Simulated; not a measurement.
In doubt: masses and optical values from hybrid runs of this build are listed as unsure (in some of the runs), which bears on the screening that GW takes from such a start.

System: In2S3 (R-3c).

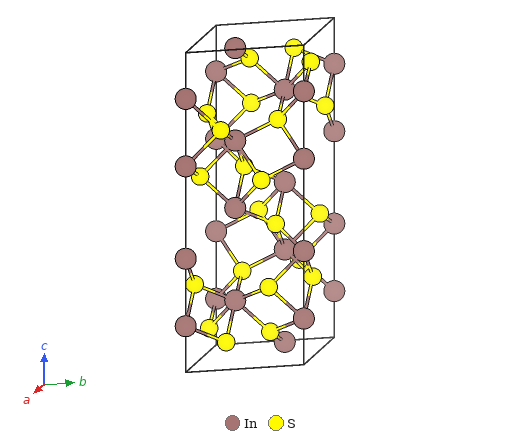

The structure (indium brown, sulfur yellow). Some periodic images of atoms are drawn too.

```
In S
1.0
     3.28050    1.89400    5.85667
    -3.28050    1.89400    5.85667
     0.00000   -3.78800    5.85667
In S
4 6
Direct
  0.35549 0.35549 0.35549
  0.14451 0.14451 0.14451
  0.64451 0.64451 0.64451
  0.85549 0.85549 0.85549
  0.54711 0.95289 0.25000
  0.25000 0.54711 0.95289
  0.95289 0.25000 0.54711
  0.45289 0.04711 0.75000
  0.75000 0.45289 0.04711
  0.04711 0.75000 0.45289
```

Geometry: measured cell, ions relaxed with PBEsol. The runs that relaxed it are not among those shown. PAW set soft_2, made with PBE.

Gaps computed with an electronic-structure code without a self-energy: HSE06 1.56 eV, PBE0 2.20 eV and LDA 0.33 eV.

Question: Estimate the G0W0@HSE06 gap with 4×4×4 mesh, 1098 empty bands, screening to 170 eV, default PAW files.

About 1.77 eV: on its mesh the run moves the gap from 1.64 eV by +0.20 eV, and the mesh misses the edges by 0.08 eV. Among the scalar-relativistic levels given, HSE06 is nearest (−0.21 eV). Bands and cutoff are finite, so the gap is not at the basis limit. The miss can reach some tenths of an eV and take either sign; the mesh is an error of its own. The many-body steps are scalar-relativistic: spin-orbit coupling is not in them.

Wall times in the study that this comes from, which may hold more runs than are used here (In2S3, 10 atoms, k-mesh 4×4×4, cutoff 420 eV), all on 1 × NVIDIA H100 80GB HBM3 (shared by up to 6 runs) with 3 threads of AMD EPYC 7R13 (Zen 3), shared host:

| run | level | empty bands | screening cutoff | frequencies | wall time |
| --- | --- | --- | --- | --- | --- |
| SCF and bands | HSE06 | – | – | – | 66 s |
| G0W0 | HSE06 | 1098 | 170 eV | contour deformation | 6 min |
| SCF and bands | PBE0 | – | – | – | 61 s |
| SCF and bands | LDA | – | – | – | 7.9 s |

[Paths, hosts, dates, memory and timing lines, banners, echoed tables and standing remarks are left out of the program output.]

[Logs are printed without paths, hosts, clocks, repeated set-up lines and the standing remarks that a program may print on its own settings, such as how far it seeks lower states.]

[Runs of the session that timed out or met a known fault of the program may be left out.]

[Cells called generated may have been cut or substituted from an entry of the Crystallography Open Database or the Materials Project.]

[Hosts, paths, dates, database ids (printed as entryN), source tags and the programs' standing remarks are cut or masked in the printed files.]
